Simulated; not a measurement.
System: InAs.

Input

```
crystal:
  lattice:
    - [4.3113997, 0.0, 0.0]
    - [-2.15569985, 3.73378167, 0.0]
    - [0.0, 0.0, 7.08878558]
  atoms:
    - { symbol: In, position: [0.6666666699664064, 0.3333333306550835, 0.500588140232618] }
    - { symbol: In, position: [0.3333333300335935, 0.6666666693449165, 0.0005881402326179542] }
    - { symbol: As, position: [0.6666666699664064, 0.3333333306550835, 0.8749118604318118] }
    - { symbol: As, position: [0.3333333300335935, 0.6666666693449165, 0.3749118604318118] }
basis:
  ecutwfc: 571.4391111657479
kpoints:
  mp_grid:
    grid: [5, 5, 3]
  band_path:
    path:
      - [0.0, 0.0, 0.0]
      - [0.5, 0.0, 0.0]
      - [0.33333, 0.33333, 0.0]
      - [0.0, 0.0, 0.0]
      - [0.0, 0.0, 0.5]
      - [0.5, 0.0, 0.5]
    npoints: 6
hamiltonian:
  xc: r2scan
scf:
  n_extra_bands: 8
  occupations:
    method: fixed
output:
  write_density: true
  write_potential: true
  volumetric_format: npy
  elf: true
  band_densities:
    - { bands: [v1, v1] }
    - { bands: [c1, c1] }
```

Command:

```sh
python inas_bands.py
```

Below, planes, directions and counts refer to the conventional cell (a = 4.31 Å, b = 4.31 Å, c = 7.09 Å, α = 90.00°, β = 90.00°, γ = 120.00°).

Space group P6₃mc; a structure from a database of computed crystals, not necessarily the ambient phase.

Computed with DFT r2SCAN, plane waves, PAW.

Question: Predict the valence pseudo-density and electron localisation function between the atoms.

Answer: In–As (2.65 Å): ρ is about 0.4 e/Å³ halfway; the ELF peaks at about 0.75 between the atoms; localised, covalent bonding.

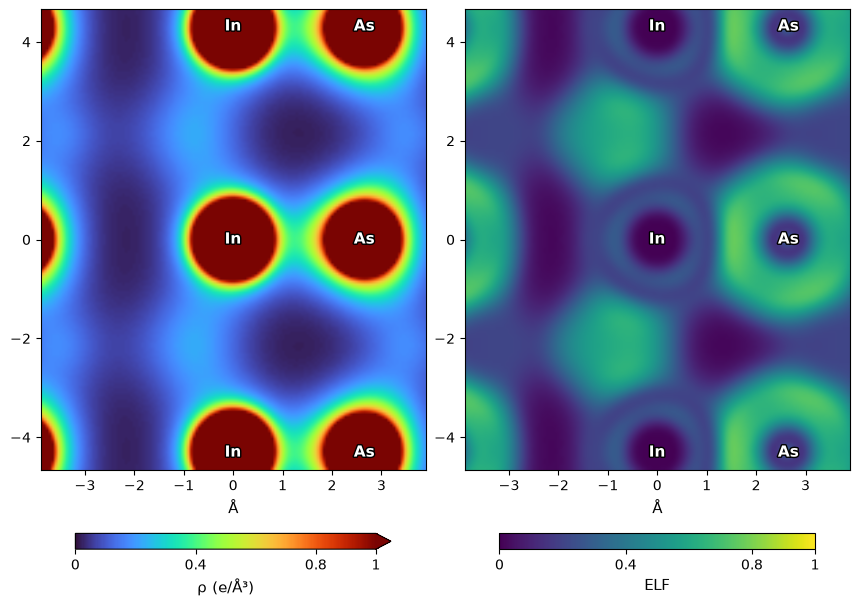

Computed valence pseudo-density and electron localisation function on the (11̄0) plane of the conventional cell, in this order. 

The density is the valence pseudo-density of a PAW calculation; it isn't the true density close to the nuclei.

Cost: the run behind this (4 atoms in its input) took 8.2 s of wall time on one thread of Intel Xeon 6975P-C (Granite Rapids). The host was shared with other jobs. The program was a development build.
